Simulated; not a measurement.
# The substitutional impurity S_F in LiF (Fm-3m) at charge +1

Aim: the structure, spin and electronic states of S_F in LiF (Fm-3m) with charge +1. The model is a cell of 54 host atoms with 1 F taken out and 1 S put in.

Program: an electronic-structure code. Level of theory: plane-wave PAW DFT, PBEsol; relaxation and single points of a defect supercell at fixed charge in a uniform background. Results are calculated unless marked as measured.

## 1. The starting structure

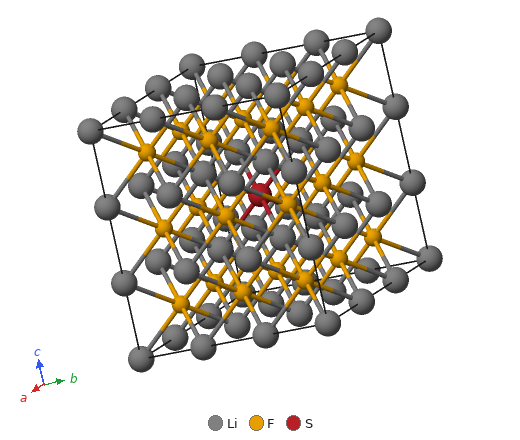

The starting structure, seen slightly off an axis (lithium grey, fluorine orange, sulfur red). Bonds to atoms that aren't drawn are left out. Some periodic images of atoms are drawn too.

The cell holds 54 atoms: 27 Li, 26 F and 1 S. Its edges and angles: a = 8.499 Å, b = 8.499 Å, c = 8.499 Å, α = 60.0°, β = 60.0°, γ = 60.0°. It derives from LiF (space group Fm-3m). Nearest the centre at fractional (0.500, 0.500, 0.500): S28 at 0.00 Å, Li29 at 2.00 Å, Li35 at 2.00 Å, Li51 at 2.00 Å, Li47 at 2.00 Å, Li45 at 2.00 Å, Li33 at 2.00 Å, F12 at 2.83 Å. The cell carries charge +1.

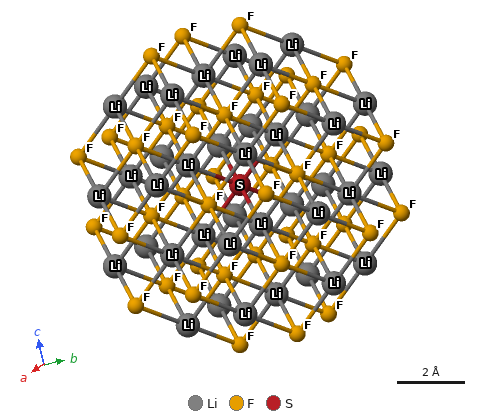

The atoms within 5 Å of the centre.

The host's dielectric constants go in as inputs: 2.09 for the electrons alone, 9.46 with the ions, from a response run on this crystal (DFPT, PBEsol) at that run's own cell.

The cell's shortest repeat is 8.5 Å.

The total moment is held at 2 μB.

## 2. Relaxing the atoms, PBEsol

Each atom starts 0.05 Å or so off its site in a random direction: a symmetric start keeps its symmetry, and would miss off-centre moves and Jahn–Teller distortions. Forces are taken at one point at (¼, ¼, ¼). The cell holds 1 electron fewer than the neutral one, with a uniform background that keeps it neutral on the whole. The moment is locked at 2 μB to get this spin state; other moments, where tried, are runs of their own.

File qp1_M2.relax/input.yaml:

```yaml
crystal:
  lattice:
    - [0.0, 6.00988155, 6.00988155]
    - [6.00988155, 0.0, 6.00988155]
    - [6.00988155, 6.00988155, 0.0]
  atoms:
    - { symbol: Li, position: [0.0, 0.0, 0.0] }
    - { symbol: F, position: [0.16666667, 0.16666667, 0.16666667] }
    - { symbol: Li, position: [0.0, 0.0, 0.33333333] }
    - { symbol: F, position: [0.16666667, 0.16666667, 0.5] }
    - { symbol: Li, position: [0.0, 0.0, 0.66666667] }
    - { symbol: F, position: [0.16666667, 0.16666667, 0.83333333] }
    - { symbol: Li, position: [0.0, 0.33333333, 0.0] }
    - { symbol: F, position: [0.16666667, 0.5, 0.16666667] }
    - { symbol: Li, position: [0.0, 0.33333333, 0.33333333] }
    - { symbol: F, position: [0.16666667, 0.5, 0.5] }
    - { symbol: Li, position: [0.0, 0.33333333, 0.66666667] }
    - { symbol: F, position: [0.16666667, 0.5, 0.83333333] }
    - { symbol: Li, position: [0.0, 0.66666667, 0.0] }
    - { symbol: F, position: [0.16666667, 0.83333333, 0.16666667] }
    - { symbol: Li, position: [0.0, 0.66666667, 0.33333333] }
    - { symbol: F, position: [0.16666667, 0.83333333, 0.5] }
    - { symbol: Li, position: [0.0, 0.66666667, 0.66666667] }
    - { symbol: F, position: [0.16666667, 0.83333333, 0.83333333] }
    - { symbol: Li, position: [0.33333333, 0.0, 0.0] }
    - { symbol: F, position: [0.5, 0.16666667, 0.16666667] }
    - { symbol: Li, position: [0.33333333, 0.0, 0.33333333] }
    - { symbol: F, position: [0.5, 0.16666667, 0.5] }
    - { symbol: Li, position: [0.33333333, 0.0, 0.66666667] }
    - { symbol: F, position: [0.5, 0.16666667, 0.83333333] }
    - { symbol: Li, position: [0.33333333, 0.33333333, 0.0] }
    - { symbol: F, position: [0.5, 0.5, 0.16666667] }
    - { symbol: Li, position: [0.33333333, 0.33333333, 0.33333333] }
    - { symbol: S, position: [0.5, 0.5, 0.5] }
    - { symbol: Li, position: [0.33333333, 0.33333333, 0.66666667] }
    - { symbol: F, position: [0.5, 0.5, 0.83333333] }
    - { symbol: Li, position: [0.33333333, 0.66666667, 0.0] }
    - { symbol: F, position: [0.5, 0.83333333, 0.16666667] }
    - { symbol: Li, position: [0.33333333, 0.66666667, 0.33333333] }
    - { symbol: F, position: [0.5, 0.83333333, 0.5] }
    - { symbol: Li, position: [0.33333333, 0.66666667, 0.66666667] }
    - { symbol: F, position: [0.5, 0.83333333, 0.83333333] }
    - { symbol: Li, position: [0.66666667, 0.0, 0.0] }
    - { symbol: F, position: [0.83333333, 0.16666667, 0.16666667] }
    - { symbol: Li, position: [0.66666667, 0.0, 0.33333333] }
    - { symbol: F, position: [0.83333333, 0.16666667, 0.5] }
    - { symbol: Li, position: [0.66666667, 0.0, 0.66666667] }
    - { symbol: F, position: [0.83333333, 0.16666667, 0.83333333] }
    - { symbol: Li, position: [0.66666667, 0.33333333, 0.0] }
    - { symbol: F, position: [0.83333333, 0.5, 0.16666667] }
    - { symbol: Li, position: [0.66666667, 0.33333333, 0.33333333] }
    - { symbol: F, position: [0.83333333, 0.5, 0.5] }
    - { symbol: Li, position: [0.66666667, 0.33333333, 0.66666667] }
    - { symbol: F, position: [0.83333333, 0.5, 0.83333333] }
    - { symbol: Li, position: [0.66666667, 0.66666667, 0.0] }
    - { symbol: F, position: [0.83333333, 0.83333333, 0.16666667] }
    - { symbol: Li, position: [0.66666667, 0.66666667, 0.33333333] }
    - { symbol: F, position: [0.83333333, 0.83333333, 0.5] }
    - { symbol: Li, position: [0.66666667, 0.66666667, 0.66666667] }
    - { symbol: F, position: [0.83333333, 0.83333333, 0.83333333] }
  host:
    repeats: [3, 3, 3]
    atoms:
      - { symbol: Li, position: [0.0, 0.0, 0.0] }
      - { symbol: F, position: [0.5, 0.5, 0.5] }
total_charge: 1
basis:
  ecutwfc: 420
  xc_grid: 2
hamiltonian:
  xc: pbesol
  pseudopotentials: { kind: paw, paw: { folder: soft_1 }, xc_functional: pbe }
kpoints:
  mp_grid: { grid: [1, 1, 1], shift: [0.25, 0.25, 0.25] }
magnetization:
  spin_polarized: true
  initial_magnetization: 2
  spin_locking: { lock_magnetization: hard }
scf:
  occupations: { method: fixed }
  max_iter: 80
output:
  forces: true
  charged_corrections:
    epsilon: 2.09
    static_epsilon: 9.46
    defect_position: [0.5, 0.5, 0.5]
relax:
  f_tol: 0.02
  max_steps: 80
  random_displacement: { amplitude: 0.05, seed: 8874 }
checkpoint:
  write: "../qp1_M2.relax.run"
  compress: false
  write_wavefunctions: true
  write_every: 100000
```

Launch:

```
> dft run input.yaml --threads 4 --pin off --max-ram 7536MiB --backend cpu --events-out ev --progress --plain --runs-dir out
```

Numbers of over 12 decimals in the logs are rounded to 6 here.

Log:

```text
[... repeated set-up lines and file paths are left out, and long positions are rounded to six places ...]
Engine: dft, aarch64-unknown-linux-gnu
Pseudopotentials: kind: paw
Pseudopotential: Li, paw, valence charge 3, recommended cutoff 420 eV (normal), soft_1/Li.paw
Pseudopotential: F, paw, valence charge 7, recommended cutoff 420 eV (normal), soft_1/F.paw
Pseudopotential: S, paw, valence charge 6, recommended cutoff 420 eV (normal), soft_1/S.paw
Functional definition: PBEsol
  exchange = pbesol_x
  correlation = pbesol_c
Crystal: 54 atoms, lattice volume = 434.138 Å³
Basis set: ecut = 420 eV, 8441 PW (Γ), exchange–correlation on 120×120×120 points (8 copies of the dense FFT grid, shifted against one another)
Bands: 189, of which v1, the nominal top of the filled ones, is band 134 counted from 1 (133 counted from 0)
Symmetry: 1 space group operations
k-points: 1
Non-local potential: Li, projectors of the file, l = 0: 3, l = 1: 2, l = 2: 1
Non-local potential: F, projectors of the file, l = 0: 2, l = 1: 2, l = 2: 1
Non-local potential: S, projectors of the file, l = 0: 2, l = 1: 2, l = 2: 1
PAW form: soft (Blöchl's): semilocal exchange-correlation on the pseudo side does not see the compensation charge
PAW frozen core: F, regenerated for the run's functional, and the local potential with it (the file was generated under x = pbe(κ = 0.804, μ = 0.219515), c = pbe(β = 0.066725))
PAW frozen core: S, regenerated for the run's functional, and the local potential with it (the file was generated under x = pbe(κ = 0.804, μ = 0.219515), c = pbe(β = 0.066725))
PAW one-centre angular grid: Li, 110 points (default); XC on 64 Gauss nodes
PAW one-centre angular grid: F, 110 points (default); XC on 64 Gauss nodes
PAW one-centre angular grid: S, 110 points (default); XC on 64 Gauss nodes
Initial density: superposition of atomic densities (chi_scale 0.1, normalization cell, long waves kept (reshape's long-wave potential 0.56 eV rms))
Starting moments: Σ|m| = 2 μB on 54 of 54 sites
Initial wavefunctions: pseudopotential atomic-orbital guess
Functional: x = pbesol(κ = 0.804, μ = 0.123457), c = pbesol(β = 0.046)
SCF iter   1: F=—  HF=-27261.012606 eV  |F-HF|=—  |Δ(HF+E_count)|=         —  Δρ=4.77e-2 (↑3.35e-2 ↓4.77e-2)  dr2=3.73e1  dr2_m=5.35e-1  M=2.000 μB ∫|m|=2.030 μB  β_m=0.30  ethr=3.10e-3  ⟨swp⟩=6.0  Hψ=1150  notcnv=0  defer=102
preconditioner: auto → Resta (q_TF=auto, 2.518 Å⁻¹)  ε∞=2.9  [insulator: Δε(μ)=0.075 eV  Ē_g=18.887 eV  n_scr=112 (ndim 8)  ℏωp=26.1 eV  f_vac=0.000  ε∞_Penn≈2.9]
spin=Collinear: Resta preconditioning applied to the charge; magnetization (m = ρ↑ − ρ↓) channel mixes plain (no charge-response kernel on spin).
SCF iter   2: F=—  HF=-27256.237197 eV  |F-HF|=—  |Δ(HF+E_count)|=    4.78e0  Δρ=3.37e-2 (↑2.22e-2 ↓3.37e-2)  dr2=9.72e0  dr2_m=5.78e-1  M=2.000 μB ∫|m|=2.099 μB  β_m=0.38  ethr=3.10e-3  ⟨swp⟩=2.5  Hψ=565  notcnv=0  defer=104
SCF iter   3: F=—  HF=-27256.694884 eV  |F-HF|=—  |Δ(HF+E_count)|=   4.58e-1  Δρ=2.32e-2 (↑1.53e-2 ↓2.32e-2)  dr2=3.09e0  dr2_m=3.72e-1  M=2.000 μB ∫|m|=2.116 μB  β_m=0.42  ethr=3.10e-3  ⟨swp⟩=2.5  Hψ=491  notcnv=0  defer=104
SCF iter   4: F=—  HF=-27257.100821 eV  |F-HF|=—  |Δ(HF+E_count)|=   4.06e-1  Δρ=1.48e-2 (↑9.10e-3 ↓1.48e-2)  dr2=1.24e0  dr2_m=1.71e-1  M=2.000 μB ∫|m|=2.103 μB  β_m=0.51  ethr=1.15e-3  ⟨swp⟩=2.0  Hψ=401  notcnv=0  defer=104
SCF iter   5: F=—  HF=-27257.293955 eV  |F-HF|=—  |Δ(HF+E_count)|=   1.93e-1  Δρ=7.90e-3 (↑5.13e-3 ↓7.90e-3)  dr2=4.41e-1  dr2_m=3.83e-2  M=2.000 μB ∫|m|=2.094 μB  β_m=0.54  ethr=4.61e-4  ⟨swp⟩=2.5  Hψ=417  notcnv=0  defer=106
SCF iter   6: F=—  HF=-27257.323229 eV  |F-HF|=—  |Δ(HF+E_count)|=   2.93e-2  Δρ=3.62e-3 (↑1.47e-3 ↓3.62e-3)  dr2=8.41e-2  dr2_m=9.58e-3  M=2.000 μB ∫|m|=2.098 μB  β_m=0.54  ethr=1.65e-4  ⟨swp⟩=2.5  Hψ=504  notcnv=0  defer=106
SCF iter   7: F=—  HF=-27257.322179 eV  |F-HF|=—  |Δ(HF+E_count)|=   1.05e-3  Δρ=1.82e-3 (↑5.48e-4 ↓1.82e-3)  dr2=1.78e-2  dr2_m=3.22e-3  M=2.000 μB ∫|m|=2.097 μB  β_m=0.56  ethr=3.14e-5  ⟨swp⟩=2.5  Hψ=423  notcnv=0  defer=106
SCF iter   8: F=—  HF=-27257.322389 eV  |F-HF|=—  |Δ(HF+E_count)|=   2.09e-4  Δρ=1.05e-3 (↑2.76e-4 ↓1.05e-3)  dr2=5.52e-3  dr2_m=1.25e-3  M=2.000 μB ∫|m|=2.097 μB  β_m=0.68  ethr=6.63e-6  ⟨swp⟩=2.5  Hψ=365  notcnv=0  defer=106
SCF iter   9: F=—  HF=-27257.323242 eV  |F-HF|=—  |Δ(HF+E_count)|=   8.53e-4  Δρ=5.12e-4 (↑1.09e-4 ↓5.12e-4)  dr2=1.26e-3  dr2_m=2.48e-4  M=2.000 μB ∫|m|=2.098 μB  β_m=0.70  ethr=2.06e-6  ⟨swp⟩=2.0  Hψ=494  notcnv=0  defer=106
SCF iter  10: F=—  HF=-27257.323178 eV  |F-HF|=—  |Δ(HF+E_count)|=   6.40e-5  Δρ=2.01e-4 (↑9.52e-5 ↓2.01e-4)  dr2=2.35e-4  dr2_m=3.11e-5  M=2.000 μB ∫|m|=2.098 μB  β_m=0.66  ethr=4.69e-7  ⟨swp⟩=2.0  Hψ=442  notcnv=0  defer=106
SCF iter  11: F=—  HF=-27257.323160 eV  |F-HF|=—  |Δ(HF+E_count)|=   1.77e-5  Δρ=1.55e-4 (↑3.47e-5 ↓1.55e-4)  dr2=9.83e-5  dr2_m=2.50e-5  M=2.000 μB ∫|m|=2.098 μB  β_m=0.69  ethr=8.75e-8  ⟨swp⟩=2.0  Hψ=492  notcnv=0  defer=106
SCF iter  12: F=—  HF=-27257.323165 eV  |F-HF|=—  |Δ(HF+E_count)|=   5.50e-6  Δρ=3.99e-5 (↑2.16e-5 ↓3.99e-5)  dr2=8.99e-6  dr2_m=1.24e-6  M=2.000 μB ∫|m|=2.098 μB  β_m=0.62  ethr=3.73e-9  ⟨swp⟩=2.5  Hψ=1126  notcnv=0
SCF iter  13: F=—  HF=-27257.323165 eV  |F-HF|=—  |Δ(HF+E_count)|=   3.48e-7  Δρ=3.19e-5 (↑7.85e-6 ↓3.19e-5)  dr2=4.24e-6  dr2_m=1.09e-6  M=2.000 μB ∫|m|=2.098 μB  β_m=0.65  ethr=3.35e-9  ⟨swp⟩=3.0  Hψ=816  notcnv=0
SCF iter  14: F=—  HF=-27257.323165 eV  |F-HF|=—  |Δ(HF+E_count)|=   8.69e-8  Δρ=1.52e-5 (↑4.20e-6 ↓1.52e-5)  dr2=1.04e-6  dr2_m=2.37e-7  M=2.000 μB ∫|m|=2.098 μB  β_m=0.73  ethr=1.58e-9  ⟨swp⟩=3.0  Hψ=816  notcnv=0
SCF iter  15: F=-27257.323165 eV  HF=-27257.323165 eV  |F-HF|=9.72e-8  |Δ(HF+E_count)|=   1.66e-8  Δρ=6.27e-6 (↑2.44e-6 ↓6.27e-6)  dr2=1.94e-7  dr2_m=3.54e-8  M=2.000 μB ∫|m|=2.098 μB  ethr=3.88e-10  ⟨swp⟩=2.5  Hψ=736  notcnv=0
SCF 1 converged in 15 iterations: F = -27257.323165 eV  dr2 = 1.94e-7
  greatest PAW one-centre occupation: 1.000 electrons in one spin orbital (limit 2), on the Li atom at site 32 (counted from 0), in its partial waves of l = 0
relax step   1: F+E_penalty+E_count = -27257.32316496 eV  Δ(F+E_penalty+E_count) = +0.000e0 eV  max|allowed force component| = 4.254e0 eV/Å  Δτ_max = 0.0000 Å  (15 SCF iters, dr2 threshold 1.00e-5 eV, accepted)
[... the SCF cycles and remarks between the steps are left out from here to the last step ...]
relax step   2: F+E_penalty+E_count = -27259.03134077 eV  Δ(F+E_penalty+E_count) = -1.708e0 eV  max|allowed force component| = 2.577e0 eV/Å  Δτ_max = 0.1178 Å  (7 SCF iters, dr2 threshold 1.00e-4 eV, accepted)
relax step   3: F+E_penalty+E_count = -27259.92966814 eV  Δ(F+E_penalty+E_count) = -8.983e-1 eV  max|allowed force component| = 1.012e0 eV/Å  Δτ_max = 0.2000 Å  (6 SCF iters, dr2 threshold 1.00e-4 eV, accepted)
relax step   4: F+E_penalty+E_count = -27260.19818174 eV  Δ(F+E_penalty+E_count) = -2.685e-1 eV  max|allowed force component| = 1.123e-1 eV/Å  Δτ_max = 0.1040 Å  (5 SCF iters, dr2 threshold 1.00e-4 eV, accepted)
relax step   5: F+E_penalty+E_count = -27260.20821468 eV  Δ(F+E_penalty+E_count) = -1.003e-2 eV  max|allowed force component| = 1.648e-1 eV/Å  Δτ_max = 0.0868 Å  (8 SCF iters, dr2 threshold 7.89e-7 eV, accepted)
relax step   6: F+E_penalty+E_count = -27260.22983777 eV  Δ(F+E_penalty+E_count) = -2.162e-2 eV  max|allowed force component| = 2.612e-2 eV/Å  Δτ_max = 0.0459 Å  (7 SCF iters, dr2 threshold 1.70e-6 eV, accepted)
SCF iter   1: F=—  HF=-27260.230389 eV  |F-HF|=—  |Δ(HF+E_count)|=         —  Δρ=4.33e-4 (↑3.34e-4 ↓4.33e-4)  dr2=8.89e-4  dr2_m=5.39e-5  M=2.000 μB ∫|m|=2.083 μB  β_m=0.30  ethr=3.13e-6  ⟨swp⟩=4.5  Hψ=656  notcnv=0  defer=106
SCF iter   2: F=—  HF=-27260.230457 eV  |F-HF|=—  |Δ(HF+E_count)|=   6.81e-5  Δρ=3.02e-4 (↑2.34e-4 ↓3.02e-4)  dr2=4.27e-4  dr2_m=2.70e-5  M=2.000 μB ∫|m|=2.083 μB  β_m=0.63  ethr=3.32e-7  ⟨swp⟩=1.0  Hψ=394  notcnv=0  defer=106
SCF iter   3: F=—  HF=-27260.230553 eV  |F-HF|=—  |Δ(HF+E_count)|=   9.57e-5  Δρ=4.26e-5 (↑4.26e-5 ↓4.24e-5)  dr2=1.86e-5  dr2_m=5.58e-7  M=2.000 μB ∫|m|=2.083 μB  β_m=0.61  ethr=1.59e-7  ⟨swp⟩=2.5  Hψ=499  notcnv=0  defer=97
SCF iter   4: F=—  HF=-27260.231117 eV  |F-HF|=—  |Δ(HF+E_count)|=   5.64e-4  Δρ=1.60e-5 (↑1.12e-5 ↓1.60e-5)  dr2=2.18e-6  dr2_m=1.65e-7  M=2.000 μB ∫|m|=2.083 μB  β_m=0.68  ethr=6.96e-9  ⟨swp⟩=2.0  Hψ=485  notcnv=0  defer=95
SCF iter   5: F=—  HF=-27260.231117 eV  |F-HF|=—  |Δ(HF+E_count)|=   3.35e-8  Δρ=4.81e-6 (↑4.53e-6 ↓4.81e-6)  dr2=2.15e-7  dr2_m=5.37e-9  M=2.000 μB ∫|m|=2.083 μB  β_m=0.68  ethr=8.12e-10  ⟨swp⟩=2.0  Hψ=462  notcnv=0  defer=95
SCF iter   6: F=-27260.231117 eV  HF=-27260.231117 eV  |F-HF|=4.18e-9  |Δ(HF+E_count)|=   1.55e-8  Δρ=1.87e-6 (↑1.69e-6 ↓1.87e-6)  dr2=3.47e-8  dr2_m=1.40e-9  M=2.000 μB ∫|m|=2.083 μB  ethr=3.73e-11  ⟨swp⟩=4.0  Hψ=967  notcnv=0
SCF 7 converged in 6 iterations: F = -27260.231117 eV  dr2 = 3.47e-8
relax step   7: F+E_penalty+E_count = -27260.23111710 eV  Δ(F+E_penalty+E_count) = -1.279e-3 eV  max|allowed force component| = 1.398e-2 eV/Å  Δτ_max = 0.0051 Å  (6 SCF iters, accepted)
NSCF: frozen V_eff on 1 k-points
the band table was solved once a step of the walk had ended and its energy, with any forces and stress, was formed, with the checks that follow a solve (1874 applications of the Hamiltonian). They found nothing against the state; [...]
SCF converged after 6 iterations
Stability checked in part: among states of this total moment the steps that led to this state did not find it unstable. No probe was made; neither looks for a lower state of another moment (fixed_total_moment; see scf.lower_state_search)
Magnetization: 2.0000 μB (135.0000 up, 133.0000 down)
Absolute magnetization: 2.0808 μB (∫|ρ↑−ρ↓|, with the PAW one-centre terms)
Spin contamination: 0.0031 ħ² per cell (⟨S²⟩ above its minimum at these occupations)
Per-site moments (μB) at R_I (Å): [(1.4759285078791288e-5, 0.804692), (-0.000100091, 0.820239), (0.000112289, 0.817018), [... 51 left out ...]
Free energy (F): -27260.231117 eV
Harris-Foulkes:  -27260.231117 eV  (|F-HF|=4.18e-9)
Internal energy: -27260.231117 eV  (E = F + TS)
E sigma→0 (E₀):  -27260.231117 eV
Fermi energy:    3.151624 (↑ 2.650514, ↓ 3.151624) eV
--- Per-component energies (eV) ---
  E_band       = -3038.663924
  E_kinetic    = 5727.717015
  E_local      = -17078.502981  (includes V_loc(G=0)·N_el)
  E_nonlocal   = 1788.139384
  E_hartree    = 5921.733466
  E_xc         = -2323.214530
  E_vxc        = -2970.245496  (∫ρ·V_xc dr)
  E_paw        = -6357.842889  (= ΣΔE_a)
  E_vpaw       = -2349.269360  (= ΣTr[D̂ρ^β])
  E_aug_tail   = 0.025819  (compensation charges beyond the density's cutoff)
  E_ewald      = -14939.451859
  E_core_change = 1.165459  (= ΣΔE_core)
  E_smearing   = -0.000000  (= −TS)
  E_closure    = -0.000000  (closes the sum)
  E_deformation_potential = 16.108096  (in the stress; not in F)
  Σ components = -27260.231117   (vs F -27260.231117, Δ=0.00e0)
--- Forces (eV/Å), atoms counted from 1 ---
  atom   1  Li    -0.00448720     0.00096041    -0.00267612
  atom   2  F      0.00286426     0.00072860     0.00021468
  [... 7 atoms left out ...]
  atom  10  F     -0.00707806    -0.00618500    -0.01398163
  [... 13 atoms left out ...]
  atom  24  F      0.00334816     0.00433098    -0.00524891
  [... 3 atoms left out ...]
  atom  28  S     -0.00386463    -0.00035353    -0.00459699
  atom  29  Li     0.00071246     0.00479154     0.00677304
  [... 2 atoms left out ...]
  atom  32  F      0.00105389    -0.00049941     0.00018968
  atom  33  Li     0.01351611    -0.00210478     0.01266014
  [... 1 atom left out ...]
  atom  35  Li    -0.00483896    -0.00606661    -0.00370985
  [... 9 atoms left out ...]
  atom  45  Li     0.00574763    -0.00115065     0.00690364
  [... 1 atom left out ...]
  atom  47  Li    -0.00509570    -0.00763370     0.00427358
  [... 3 atoms left out ...]
  atom  51  Li    -0.00819683    -0.00544554    -0.00226286
  [... 3 atoms left out ...]
  max |Σ_I F_I| component: 1.07e-4 eV/Å
--- Charged-cell corrections in eV (Makov–Payne, q = +1.000 e, ε = 9.460) ---
  F (periodic)     = -27260.231117  (uncorrected; the corrections below are reported, never added to it)
  E_corr1          = +0.290309  (monopole, q²α_M/2εL)
  F Makov-Payne    = -27259.940808  (F + E_corr1; no measured alignment; for a localised charge, not one spread in a band: unchecked)
  no potential alignment in this run, which stands beside a crystal: run the host's input off dft write-host-input, and read the two finished runs by dft place-levels (neither reads a slab, a wire or a sheet, whose cell leaves a vacuum)
--- Band table (eV) ---
  k-point 0 ↑: bands = ["-38.9344", "-38.9266", "-38.9216", "-38.9208", [... 181 left out ...] "18.5046", "18.6919", "18.7005", "18.7018"]
  k-point 0 ↓: bands = ["-38.9289", "-38.9212", "-38.9160", "-38.9153", [... 181 left out ...] "18.5174", "18.7370", "18.7732", "18.7744"]
--- Relaxed structure (7 steps of the walk, 7 accepted, 0 SCFs on fresh bases) ---
  F+E_penalty+E_count = -27260.23111710 eV   max|allowed force component| = 1.398e-2 eV/Å
  atoms:
    - { symbol: Li, position: [-0.000872, -0.000283, 0.000252] }
    - { symbol: F, position: [0.164950, 0.165318, 0.165884] }
    [... 7 atoms left out ...]
    - { symbol: F, position: [0.160428, 0.498085, 0.498567] }
    [... 13 atoms left out ...]
    - { symbol: F, position: [0.499278, 0.171505, 0.828212] }
    [... 3 atoms left out ...]
    - { symbol: S, position: [0.498950, 0.500213, 0.499904] }
    - { symbol: Li, position: [0.308989, 0.309856, 0.677469] }
    [... 2 atoms left out ...]
    - { symbol: F, position: [0.499224, 0.827730, 0.172000] }
    - { symbol: Li, position: [0.309156, 0.675614, 0.310181] }
    [... 1 atom left out ...]
    - { symbol: Li, position: [0.322048, 0.689575, 0.690362] }
    [... 9 atoms left out ...]
    - { symbol: Li, position: [0.676396, 0.309216, 0.310710] }
    [... 1 atom left out ...]
    - { symbol: Li, position: [0.688566, 0.322049, 0.690610] }
    [... 3 atoms left out ...]
    - { symbol: Li, position: [0.689022, 0.689833, 0.323373] }
    [... 3 atoms left out ...]
```

Wall time 56 s (4 threads of Arm Neoverse V1, shared host); peak memory 1.2 GiB.

(Part 1 of 2 ends here.)

[Logs are printed without paths, hosts, clocks, repeated set-up lines and the standing remarks that a program may print on its own settings, such as how far it seeks lower states.]

[Hosts, paths, dates, database ids (printed as entryN), source tags and the programs' standing remarks are cut or masked in the printed files.]

[A defect's name tells the site on which it was built; relaxed atoms can leave that site.]

[For some hosts the program warned that the k-mesh of the response run may be too coarse for force constants and the static dielectric constant; such warnings are not shown here.]
